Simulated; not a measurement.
Field-gradient calculation of Ta$_{3}$N$_{5}$ (charge +1) (part 1 of 2)

Ta$_{3}$N$_{5}$ (Cmcm, 16 atoms in the cell, total charge +1), computed with DFT, PBE, plane waves, PAW, no spin polarisation.

Figures and captions count atoms from 1; the log counts them from 0 in places.

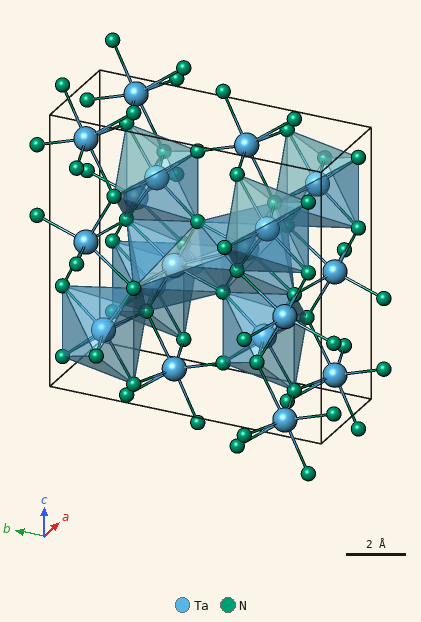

The structure as given in the input (polyhedral view of the cell 2 times as large as that of the calculation, set on its symmetry axes, seen at an oblique angle; polyhedra are completed across the faces of the cell).

Input
```yaml
crystal:
  lattice:
    - [1.9465, -5.132, 0.0]
    - [1.9465, 5.132, 0.0]
    - [0.0, 0.0, 10.264]
  atoms:
    - { symbol: Ta, position: [0.8665305028, 0.1334694972, 0.0597479914] }
    - { symbol: Ta, position: [0.1334694972, 0.8665305028, 0.5597479914] }
    - { symbol: Ta, position: [0.1334694972, 0.8665305028, 0.9402520086] }
    - { symbol: Ta, position: [0.8665305028, 0.1334694972, 0.4402520086] }
    - { symbol: Ta, position: [0.8018845166, 0.1981154834, 0.75] }
    - { symbol: Ta, position: [0.1981154834, 0.8018845166, 0.25] }
    - { symbol: "N", position: [0.2365829259, 0.7634170741, 0.75] }
    - { symbol: "N", position: [0.7634170741, 0.2365829259, 0.25] }
    - { symbol: "N", position: [0.9530649737, 0.0469350263, 0.6198849286] }
    - { symbol: "N", position: [0.0469350263, 0.9530649737, 0.1198849286] }
    - { symbol: "N", position: [0.0469350263, 0.9530649737, 0.3801150714] }
    - { symbol: "N", position: [0.9530649737, 0.0469350263, 0.8801150714] }
    - { symbol: "N", position: [0.6908352407, 0.3091647593, 0.5734556159] }
    - { symbol: "N", position: [0.3091647593, 0.6908352407, 0.0734556159] }
    - { symbol: "N", position: [0.3091647593, 0.6908352407, 0.4265443841] }
    - { symbol: "N", position: [0.6908352407, 0.3091647593, 0.9265443841] }
kpoints:
  mp_grid: { grid: [10, 10, 4] }
scf:
  occupations: { method: fermi_dirac, width: 0.02 }
  mixing: { preconditioner: resta }
hamiltonian:
  xc: pbe
  pseudopotentials: { kind: paw, frozen_core: stored }
output:
  forces: true
  stress: true
  populations: true
  efg: { quadrupole_moments_barn: { Ta: 3.17, "N": 0.02044 } }
  write_density: true
  write_potential: true
  elf: true
  volumetric_format: npy
total_charge: 1
```

Command:
```bash
dft run input.yaml --threads 1 --pin off --max-ram 3072MiB --backend cpu --events-out ev --progress --plain --runs-dir out
```

What the program printed
```
Ta: output.efg is read without spin–orbit coupling, which moves field gradients at and beside such atoms by some per cent and up to a factor of two; PAW files take it under magnetization.noncollinear and magnetization.spin_orbit
Engine: dft, x86_64-unknown-linux-gnu
Pseudopotentials: kind: paw
Pseudopotential: Ta, paw, valence charge 13, recommended cutoff 420 eV (normal), Ta.paw
Pseudopotential: N, paw, valence charge 5, recommended cutoff 420 eV (normal), N.paw
Functional definition: PBE
  parameter kappa = 0.804
  parameter beta = 0.06672455060314922
  exchange = pbe_x(kappa = kappa, mu = beta*pi^2/3)
  correlation = pbe_c(beta = beta)
Crystal: 16 atoms, lattice volume = 205.063 Å³
Basis set: ecut = 420 eV, 4005 PW (Γ), exchange–correlation on 80×80×144 points (8 copies of the dense FFT grid, shifted against one another)
Bands: 80, of which v1, the nominal top of the filled ones, is band 64 counted from 1 (63 counted from 0)
Symmetry: 8 space group operations
Space group: Cmcm (ITA 63), of the structure as read, at distance tolerance 5.9e-5 Å
k-points: 93 of 400
Non-local potential: Ta, projectors of the file, l = 0: 3, l = 1: 2, l = 2: 2, l = 3: 1
Non-local potential: N, projectors of the file, l = 0: 2, l = 1: 2, l = 2: 1
PAW form: soft (Blöchl's): semilocal exchange-correlation on the pseudo side does not see the compensation charge
PAW one-centre angular grid: Ta, 590 points (default); XC on 64 Gauss nodes
PAW one-centre angular grid: N, 110 points (default); XC on 64 Gauss nodes
Initial density: superposition of atomic densities (neutral atoms scaled as one to the charged cell's electrons: chi_scale 0, normalization atom), corrected by the library's trained network
Initial wavefunctions: pseudopotential atomic-orbital guess
Functional: x = pbe(κ = 0.804, μ = 0.2195149727645171), c = pbe(β = 0.06672455060314922)
SCF iter   1: F=—  HF=-63461.814575 eV  |F-HF|=—  |Δ(HF+E_count)|=         —  Δρ=1.14e-2  dr2=2.97e-1  ethr=1.77e-3  ⟨swp⟩=7.1  Hψ=28037  notcnv=0  defer=193
preconditioner: resta → none: no Penn estimate of ε∞ (the spectrum reads as a metal's), so the residual is mixed unfiltered; type scf.mixing.eps_inf to filter at a value of your own  [metal: Δε(μ)=0.008 eV  Ē_g=9.196 eV  σ=0.020 eV  W_gap=0.10  ℏωp=23.0 eV]
SCF iter   2: F=—  HF=-63461.729614 eV  |F-HF|=—  |Δ(HF+E_count)|=   8.50e-2  Δρ=7.28e-3  dr2=1.35e-1  ethr=2.34e-4  ⟨swp⟩=3.0  Hψ=13908  notcnv=0  defer=925
SCF iter   3: F=—  HF=-63461.722714 eV  |F-HF|=—  |Δ(HF+E_count)|=   6.90e-3  Δρ=5.77e-3  dr2=9.98e-2  ethr=1.06e-4  ⟨swp⟩=3.0  Hψ=10966  notcnv=0  defer=925
SCF iter   4: F=—  HF=-63461.707614 eV  |F-HF|=—  |Δ(HF+E_count)|=   1.51e-2  Δρ=1.79e-3  dr2=4.95e-3  ethr=7.86e-5  ⟨swp⟩=2.2  Hψ=9409  notcnv=0  defer=925
SCF iter   5: F=—  HF=-63461.706922 eV  |F-HF|=—  |Δ(HF+E_count)|=   6.92e-4  Δρ=7.57e-4  dr2=3.69e-4  ethr=3.90e-6  ⟨swp⟩=2.1  Hψ=10294  notcnv=0  defer=925
SCF iter   6: F=—  HF=-63461.707217 eV  |F-HF|=—  |Δ(HF+E_count)|=   2.94e-4  Δρ=1.80e-4  dr2=3.63e-5  ethr=2.91e-7  ⟨swp⟩=2.0  Hψ=10071  notcnv=0  defer=925
SCF iter   7: F=—  HF=-63461.707129 eV  |F-HF|=—  |Δ(HF+E_count)|=   8.72e-5  Δρ=6.03e-5  dr2=8.05e-6  ethr=2.86e-8  ⟨swp⟩=2.2  Hψ=11130  notcnv=0  defer=925
SCF iter   8: F=—  HF=-63461.707130 eV  |F-HF|=—  |Δ(HF+E_count)|=   8.07e-7  Δρ=2.47e-5  dr2=6.30e-7  ethr=6.34e-9  ⟨swp⟩=2.0  Hψ=9991  notcnv=0  defer=925
SCF iter   9: F=—  HF=-63461.707131 eV  |F-HF|=—  |Δ(HF+E_count)|=   7.80e-7  Δρ=1.16e-5  dr2=3.64e-7  ethr=7.87e-11  ⟨swp⟩=18.0  Hψ=61668  notcnv=0
SCF iter  10: F=-63461.707131 eV  HF=-63461.707131 eV  |F-HF|=3.28e-8  |Δ(HF+E_count)|=   3.43e-8  Δρ=5.89e-6  dr2=5.24e-8  ethr=7.87e-11  ⟨swp⟩=7.8  Hψ=48866  notcnv=0
SCF 1 converged in 10 iterations: F = -63461.707131 eV  dr2 = 5.24e-8
  greatest PAW one-centre occupation: 0.999 electrons in one spin orbital (limit 2), on the Ta atom at site 3 (counted from 0), in its partial waves of l = 0
```

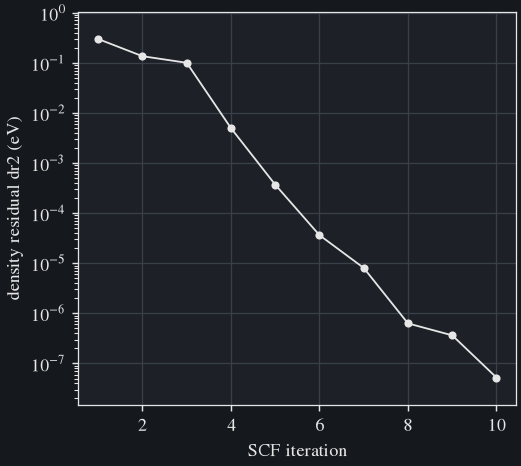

Convergence of the self-consistent field: density residual dr2 against the SCF iteration. The residual falls at every step.

```
SCF converged after 10 iterations
Free energy (F): -63461.707131 eV
Harris-Foulkes:  -63461.707131 eV  (|F-HF|=3.28e-8)
Internal energy: -63461.699602 eV  (E = F + TS)
E sigma→0 (E₀):  -63461.703367 eV
Entropy (-TS):   -0.007529 eV (-0.471 meV/atom)
Fermi energy:    11.300495 eV
--- Per-component energies (eV) ---
  E_band       = -1024.475588
  E_kinetic    = 3470.464484
  E_local      = -7469.517592  (includes V_loc(G=0)·N_el)
  E_nonlocal   = 540.921519
  E_hartree    = 2635.454134
  E_xc         = -1898.701222
  E_vxc        = -1970.589060  (∫ρ·V_xc dr)
  E_paw        = -51650.069420  (= ΣΔE_a)
  E_vpaw       = -866.664531  (= ΣTr[D̂ρ^β])
  E_aug_tail   = 0.001834  (compensation charges beyond the density's cutoff)
  E_ewald      = -9090.253339
  E_smearing   = -0.007529  (= −TS)
  E_closure    = 0.000000  (closes the sum)
  E_deformation_potential = 19.760187  (in the stress; not in F)
  Σ components = -63461.707131   (vs F -63461.707131, Δ=0.00e0)
--- Forces (eV/Å), atoms counted from 1 ---
  atom   1  Ta     0.00000000     0.15269579     0.16122608
  atom   2  Ta     0.00000000    -0.15269579     0.16122608
  atom   3  Ta     0.00000000    -0.15269579    -0.16122608
  atom   4  Ta     0.00000000     0.15269579    -0.16122608
  atom   5  Ta     0.00000000    -0.06797944     0.00000000
  atom   6  Ta     0.00000000     0.06797944     0.00000000
  atom   7  N      0.00000000     0.15848069     0.00000000
  atom   8  N      0.00000000    -0.15848069     0.00000000
  atom   9  N     -0.00000000     0.03178690     0.02690670
  atom  10  N      0.00000000    -0.03178690     0.02690670
  atom  11  N      0.00000000    -0.03178690    -0.02690670
  atom  12  N     -0.00000000     0.03178690    -0.02690670
  atom  13  N      0.00000000    -0.15702989    -0.01394698
  atom  14  N      0.00000000     0.15702989    -0.01394698
  atom  15  N      0.00000000     0.15702989     0.01394698
  atom  16  N      0.00000000    -0.15702989     0.01394698
  max |Σ_I F_I| component: 3.82e-17 eV/Å
--- Stress (GPa, compression-positive) ---
        6.103867       0.000000       0.000000
        0.000000       6.479452       0.000000
        0.000000       0.000000       6.162068
  P = ⅓ Tr σ = 6.2485 GPa (62.485 kbar)
--- PAW observables at the nuclei: V_zz in 10²¹ V/m², potentials from the cell's mean, atoms counted from 1 ---
  atom   1  Ta V_zz =    +8.616989   η = 0.6115   by run symmetry: allowed   C_q = +660.4944 MHz
            electrostatic potential = -14491.129178 V   contact ρ = none
  atom   2  Ta V_zz =    +8.616989   η = 0.6115   by run symmetry: allowed   C_q = +660.4944 MHz
            electrostatic potential = -14491.129178 V   contact ρ = none
  atom   3  Ta V_zz =    +8.616989   η = 0.6115   by run symmetry: allowed   C_q = +660.4944 MHz
            electrostatic potential = -14491.129178 V   contact ρ = none
  atom   4  Ta V_zz =    +8.616989   η = 0.6115   by run symmetry: allowed   C_q = +660.4944 MHz
            electrostatic potential = -14491.129178 V   contact ρ = none
  atom   5  Ta V_zz =    -7.878572   η = 0.0170   by run symmetry: allowed   C_q = -603.8946 MHz
            electrostatic potential = -14490.893757 V   contact ρ = none
  atom   6  Ta V_zz =    -7.878572   η = 0.0170   by run symmetry: allowed   C_q = -603.8946 MHz
            electrostatic potential = -14490.893757 V   contact ρ = none
  atom   7  N  V_zz =    +1.864739   η = 0.1394   by run symmetry: allowed   C_q = +0.9216 MHz
            electrostatic potential = -521.577277 V   contact ρ = none
  atom   8  N  V_zz =    +1.864739   η = 0.1394   by run symmetry: allowed   C_q = +0.9216 MHz
            electrostatic potential = -521.577277 V   contact ρ = none
  atom   9  N  V_zz =    -2.418477   η = 0.2815   by run symmetry: allowed   C_q = -1.1953 MHz
            electrostatic potential = -521.992494 V   contact ρ = none
  atom  10  N  V_zz =    -2.418477   η = 0.2815   by run symmetry: allowed   C_q = -1.1953 MHz
            electrostatic potential = -521.992494 V   contact ρ = none
  atom  11  N  V_zz =    -2.418477   η = 0.2815   by run symmetry: allowed   C_q = -1.1953 MHz
            electrostatic potential = -521.992494 V   contact ρ = none
  atom  12  N  V_zz =    -2.418477   η = 0.2815   by run symmetry: allowed   C_q = -1.1953 MHz
            electrostatic potential = -521.992494 V   contact ρ = none
  atom  13  N  V_zz =    +1.129232   η = 0.2653   by run symmetry: allowed   C_q = +0.5581 MHz
            electrostatic potential = -521.719307 V   contact ρ = none
  atom  14  N  V_zz =    +1.129232   η = 0.2653   by run symmetry: allowed   C_q = +0.5581 MHz
            electrostatic potential = -521.719307 V   contact ρ = none
  atom  15  N  V_zz =    +1.129232   η = 0.2653   by run symmetry: allowed   C_q = +0.5581 MHz
            electrostatic potential = -521.719307 V   contact ρ = none
  atom  16  N  V_zz =    +1.129232   η = 0.2653   by run symmetry: allowed   C_q = +0.5581 MHz
            electrostatic potential = -521.719307 V   contact ρ = none
--- Band table (eV; the first three rows and the last of 93) ---
  k-point 0: bands = ["-56.2923", "-56.2915", "-56.1458", "-56.1452", "-56.1223", "-56.1220", "-23.0218", "-23.0031", "-22.9639", "-22.8436", "-22.8341", "-22.8278", "-22.8198", "-22.7978", "-22.6947", "-22.6759", "-22.6510", "-22.6509", "-22.6491", "-22.6373", "-22.6251", "-22.5984", "-22.5413", "-22.5215", "-3.6968", "-2.8502", "-2.6387", "-2.0326", "-1.8864", "-1.8053", "-1.3756", "-1.2825", "-1.0836", "-1.0259", "6.1045", "6.4450", "6.7526", "6.9156", "7.0062", "7.1970", "7.2254", "7.3384", "7.4857", "7.5569", "7.5714", "7.6305", "7.9805", "7.9962", "8.4036", "8.6092", "8.9111", "8.9198", "9.2447", "9.4808", "10.0724", "10.0798", "10.4405", "10.6600", "10.7461", "10.8740", "10.9626", "11.2001", "11.4473", "11.7035", "13.3488", "13.5670", "13.9537", "14.2874", "14.6609", "14.8176", "14.9622", "15.3722", "15.5943", "15.6254", "15.8260", "15.8618", "16.2647", "17.2324", "17.3697", "17.4951"]
  k-point 1: bands = ["-56.2922", "-56.2916", "-56.1457", "-56.1453", "-56.1222", "-56.1221", "-23.0184", "-23.0055", "-22.9557", "-22.8854", "-22.8321", "-22.8221", "-22.8011", "-22.7949", "-22.6810", "-22.6726", "-22.6548", "-22.6545", "-22.6475", "-22.6336", "-22.6261", "-22.6052", "-22.5398", "-22.5266", "-3.6222", "-3.1064", "-2.4366", "-2.1121", "-1.8247", "-1.7806", "-1.3572", "-1.2370", "-1.1517", "-1.0465", "6.2088", "6.4375", "6.6559", "6.9305", "6.9410", "7.0336", "7.1144", "7.3258", "7.4486", "7.6369", "7.7898", "7.8413", "7.8569", "7.9392", "8.3650", "8.5389", "8.8721", "8.9029", "9.3751", "9.8234", "10.0761", "10.1778", "10.4939", "10.5107", "10.7732", "10.8227", "11.0600", "11.1408", "11.3734", "11.3934", "13.3910", "13.5425", "14.0837", "14.3412", "14.6042", "14.6379", "15.0433", "15.3952", "15.4930", "15.5997", "15.6937", "15.8550", "16.5363", "17.1741", "17.3992", "17.4731"]
```

Cost: the run behind this (16 atoms in its input) took 83 s of wall time on one thread of AMD EPYC 9R14 (Zen 4), with a peak memory of 1.2 GiB. The host was shared, and the program was a development build.
